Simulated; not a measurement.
**Ta₂C: single-point calculation**

The run: single-point calculation of Ta₂C (3 atoms in the cell). Method and program: DFT r2SCAN, scalar-relativistic, plane waves, PAW, no spin polarisation.

The structure derives from an entry of the Crystallography Open Database. Figures and captions count atoms from 1; the log counts them from 0 in places.

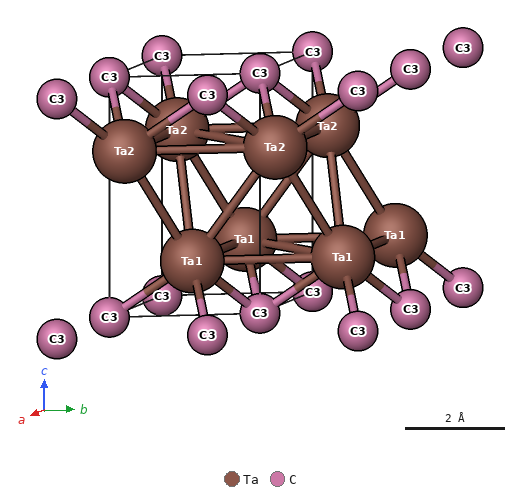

*The structure as given in the input (ball-and-stick view of the cell of the calculation, repeated 2 × 2 × 1, seen slightly off an axis; atoms are numbered from 1 in the order of the input). An atom can appear more than once, as a periodic image.*

**The input**
```yaml
crystal:
  lattice:
    - [3.1101644565, 0.0, 0.0]
    - [-1.5550822283, 2.6934814293, 0.0]
    - [0.0, 0.0, 4.9422989461]
  atoms:
    - { symbol: Ta, position: [0.3333333333, 0.6666666667, 0.2535635792] }
    - { symbol: Ta, position: [0.6666666667, 0.3333333333, 0.7464364208] }
    - { symbol: C, position: [0.0, 0.0, 0.0] }
basis:
  ecutwfc: 500
kpoints:
  mp_grid: { grid: [18, 18, 12] }
hamiltonian:
  xc: r2scan
scf:
  occupations: { method: gaussian, width: 0.15 }
output:
  forces: true
  stress: true
  eigenvalues: true
  write_density: true
  write_potential: true
  elf: true
  volumetric_format: npy
```

Run as:
```bash
dft run input.yaml --threads 1 --pin off --max-ram 2560MiB --backend cpu --events-out ev --progress --plain --runs-dir out
```

**Output**
```
Engine: dft, x86_64-unknown-linux-gnu
Pseudopotentials: kind: paw
Pseudopotential: Ta, paw, valence charge 13, recommended cutoff 500 eV (meta_gga), Ta.paw
Pseudopotential: C, paw, valence charge 4, recommended cutoff 500 eV (meta_gga), C.paw
Functional definition: r2SCAN
  parameter k0 = 0.174
  parameter k1 = 0.065
  parameter a1 = 4.9479
  exchange = r2scan_x(k0 = k0, k1 = k1, a1 = a1)
  correlation = r2scan_c
Crystal: 3 atoms, lattice volume = 41.402 Å³
Basis set: ecut = 500 eV, 1087 PW (Γ), exchange–correlation on 96×96×160 points (64 copies of the dense FFT grid, shifted against one another)
Bands: 19, of which v1, the nominal top of the filled ones, is band 15 counted from 1 (14 counted from 0)
Symmetry: 12 space group operations
Space group: P-3m1 (ITA 164), of the structure as read, at distance tolerance 3.5e-5 Å
k-points: 394 of 3888
Non-local potential: Ta, projectors of the file, l = 0: 3, l = 1: 2, l = 2: 2, l = 3: 1
Non-local potential: C, projectors of the file, l = 0: 2, l = 1: 2, l = 2: 1
PAW form: soft (Blöchl's): semilocal exchange-correlation on the pseudo side does not see the compensation charge
PAW frozen core: Ta, regenerated for the run's functional (the file was generated under x = pbe(κ = 0.804, μ = 0.2195149727645171), c = pbe(β = 0.06672455060314922))
PAW frozen core: C, regenerated for the run's functional (the file was generated under x = pbe(κ = 0.804, μ = 0.2195149727645171), c = pbe(β = 0.06672455060314922))
PAW one-centre angular grid: Ta, 590 points (default); XC on 160 Gauss nodes
PAW one-centre angular grid: C, 302 points (default); XC on 239 of its mesh's 2573 points in the sphere
Initial density: superposition of atomic densities (neutral atoms: chi_scale 0, normalization atom), corrected by the library's trained network
Initial wavefunctions: pseudopotential atomic-orbital guess
Functional: x = r2scan, c = r2scan; τ floored in thin density (d = 2e-4 eV/Å³)
SCF iter   1: F=—  HF=-20142.344295 eV  |F-HF|=—  |Δ(HF+E_count)|=         —  Δρ=9.42e-3  dr2=2.60e-2  dr2_τ=1.84e-1  ethr=1.77e-3  ⟨swp⟩=5.0  Hψ=35678  notcnv=0
preconditioner: auto → Kerker (q_TF=auto, 2.586 Å⁻¹)  [metal: Δε(μ)=0.020 eV  Ē_g=7.608 eV  σ=0.150 eV  W_gap=0.07  n_scr=10 (ndim 8)  ℏωp=21.6 eV  f_vac=0.000  D(μ)=0.67/eV (n_scr^D=2)]
SCF iter   2: F=—  HF=-20142.402517 eV  |F-HF|=—  |Δ(HF+E_count)|=   5.82e-2  Δρ=6.47e-3  dr2=1.23e-2  dr2_τ=7.90e-4  ethr=8.68e-5  ⟨swp⟩=2.7  Hψ=16328  notcnv=0
SCF iter   3: F=—  HF=-20142.404341 eV  |F-HF|=—  |Δ(HF+E_count)|=   1.82e-3  Δρ=1.67e-3  dr2=1.98e-3  dr2_τ=9.19e-5  ethr=4.12e-5  ⟨swp⟩=2.0  Hψ=10216  notcnv=0
SCF iter   4: F=—  HF=-20142.404018 eV  |F-HF|=—  |Δ(HF+E_count)|=   3.23e-4  Δρ=5.81e-4  dr2=1.89e-4  dr2_τ=3.38e-5  ethr=6.60e-6  ⟨swp⟩=2.0  Hψ=10156  notcnv=0
SCF iter   5: F=—  HF=-20142.404007 eV  |F-HF|=—  |Δ(HF+E_count)|=   1.11e-5  Δρ=1.82e-4  dr2=2.24e-5  dr2_τ=1.11e-6  ethr=6.31e-7  ⟨swp⟩=2.0  Hψ=10200  notcnv=0
SCF iter   6: F=—  HF=-20142.404005 eV  |F-HF|=—  |Δ(HF+E_count)|=   1.57e-6  Δρ=3.27e-5  dr2=1.31e-6  dr2_τ=1.73e-8  ethr=7.48e-8  ⟨swp⟩=2.0  Hψ=9447  notcnv=0
SCF iter   7: F=-20142.404005 eV  HF=-20142.404005 eV  |F-HF|=1.03e-8  |Δ(HF+E_count)|=   1.44e-7  Δρ=9.33e-6  dr2=3.96e-8  dr2_τ=1.80e-9  ethr=3.33e-10  ⟨swp⟩=8.1  Hψ=53285  notcnv=0
SCF 1 converged in 7 iterations: F = -20142.404005 eV  dr2 = 3.96e-8
  greatest PAW one-centre occupation: 0.998 electrons in one spin orbital (limit 2), on the Ta atom at site 1 (counted from 0), in its partial waves of l = 0
SCF converged after 7 iterations
Free energy (F): -20142.404005 eV
Harris-Foulkes:  -20142.404005 eV  (|F-HF|=1.03e-8)
Internal energy: -20142.396474 eV  (E = F + TS)
E sigma→0 (E₀):  -20142.400240 eV
Entropy (-TS):   -0.007531 eV (-2.510 meV/atom)
Fermi energy:    18.497369 eV
--- Per-component energies (eV) ---
  E_band       = -220.234856
  E_kinetic    = 823.315076
  E_local      = -1185.547401  (includes V_loc(G=0)·N_el)
  E_nonlocal   = 54.689622
  E_hartree    = 410.083260
  E_xc         = -457.658628
  E_vxc        = -510.858972  (∫ρ·V_xc dr)
  E_paw        = -16946.575948  (= ΣΔE_a)
  E_vpaw       = -247.499704  (= ΣTr[D̂ρ^β])
  E_aug_tail   = 0.000162  (compensation charges beyond the density's cutoff)
  E_vtau       = 25.499693  (kinetic-family band-sum trace: ∫τ·v_τ [+ j·A + Jᵃ·Aᵃ] dr)
  E_ewald      = -2839.165283
  E_core_change = -1.537334  (= ΣΔE_core)
  E_smearing   = -0.007531  (= −TS)
  E_closure    = -0.000000  (closes the sum)
  Σ components = -20142.404005   (vs F -20142.404005, Δ=0.00e0)
--- Forces (eV/Å), atoms counted from 1 ---
  atom   1  Ta     0.00000000     0.00000000    -0.00257674
  atom   2  Ta    -0.00000000    -0.00000000     0.00257674
  atom   3  C      0.00000000    -0.00000000     0.00000000
  max |Σ_I F_I| component: 3.70e-17 eV/Å
--- Stress (GPa, compression-positive) ---
        0.007742       0.000000       0.000000
        0.000000       0.007742       0.000000
        0.000000       0.000000       0.016585
  P = ⅓ Tr σ = 0.0107 GPa (0.107 kbar)
--- Band table (eV; the first three rows and the last of 394) ---
  k-point 0: bands = ["-51.3298", "-51.2561", "-17.6690", "-16.9622", "-16.9622", "-16.8481", "-16.8481", "-16.7594", "4.6172", "11.3185", "14.6649", "14.6649", "14.9907", "18.5211", "19.0225", "19.0225", "19.6767", "19.6767", "20.9417"]
  k-point 1: bands = ["-51.3285", "-51.2573", "-17.6545", "-16.9603", "-16.9603", "-16.8500", "-16.8500", "-16.7760", "4.6467", "11.2560", "14.6450", "14.6450", "15.0513", "18.4239", "18.9696", "18.9696", "19.7213", "19.7213", "21.0720"]
  k-point 2: bands = ["-51.3249", "-51.2610", "-17.6118", "-16.9548", "-16.9548", "-16.8555", "-16.8555", "-16.8243", "4.7293", "11.0870", "14.5927", "14.5927", "15.2239", "18.1731", "18.8073", "18.8073", "19.9254", "19.9254", "21.3764"]
  k-point 393: bands = ["-51.2492", "-51.2492", "-17.4858", "-17.4858", "-17.3585", "-17.3282", "-16.9186", "-16.9186", "6.5630", "12.4513", "12.4513", "14.0223", "16.7401", "17.0930", "17.0930", "19.9345", "20.9746", "20.9746", "23.7342"]
```

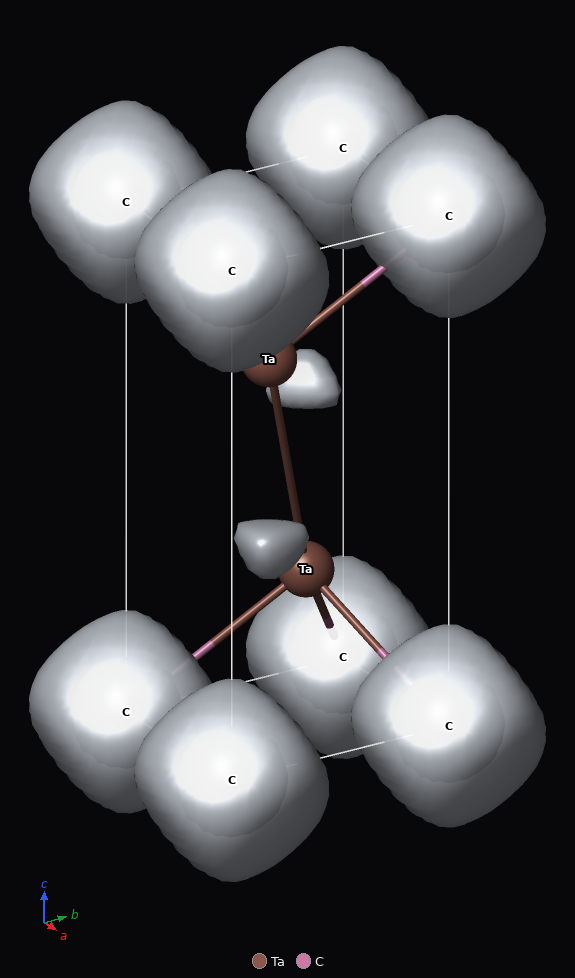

*Isosurface of the electron localisation function at 0.7 (grey), seen slightly off an axis. Core shells and regions of very low density are left out. Sticks mark near contacts. The outline is the cell set on symmetry axes.*

Values along the shortest contacts: Ta–C (2.19 Å): the ELF is about 0.25 at the midpoint; a polar contact without a shared pair, in a metal. Ta–Ta (3.03 Å): the ELF is about 0.40 at the midpoint (no shared electron pair). Core electrons are frozen (PAW), so the fields are smoothed inside the atomic spheres.

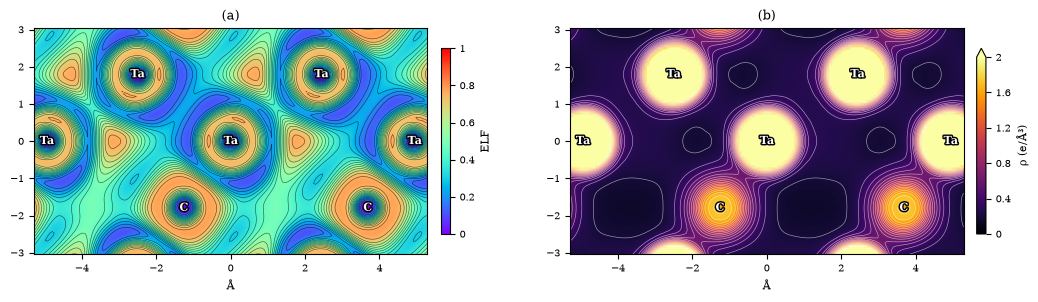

*(a) electron localisation function; (b) valence pseudo-density on the (110) plane of the conventional cell.*

Atoms in the plane: Ta and C. Ta–C (2.19 Å): the density is about 0.63 e/Å³ at the midpoint; the ELF is about 0.25 at the midpoint; a polar contact without a shared pair, in a metal. Ta–Ta (3.03 Å): the density is about 0.27 e/Å³ at the midpoint; the ELF is about 0.40 at the midpoint (no shared electron pair). Ta–Ta (3.08 Å): ρ at the midpoint is about 0.25 e/Å³; the ELF is about 0.25 at the midpoint (no localised pair between them). Away from the nuclei the density in this plane falls to 0.15 e/Å³ at its lowest.The strong features right at Ta lie inside the PAW spheres (semicore, d or f shells) and say nothing about bonding.

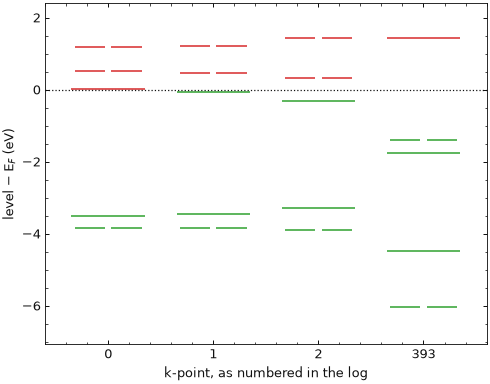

*Kohn–Sham levels near the Fermi level (dotted) at the few k-points that the log prints; levels within 0.02 eV of each other stand side by side.*

The system is metallic on the full mesh.

**Results in brief**

```csv
quantity,value
outcome,converged
space group (tolerance 0.01 Å),P-3m1 (164)
electrons treated,30
free energy,−20142.4040 eV
Fermi energy,18.497 eV
gap on the k-point mesh,none (metallic)
pressure,0.01 GPa
largest force (length of the vector),0.003 eV/Å
hardware,"1 thread of Intel Xeon @ 2.50GHz (Skylake/Cascade Lake), 189 GiB of memory available, shared host"
wall time,82 s
peak memory,0.68 GiB
```

**Notes**

Spin–orbit coupling is left out, which matters for Ta.
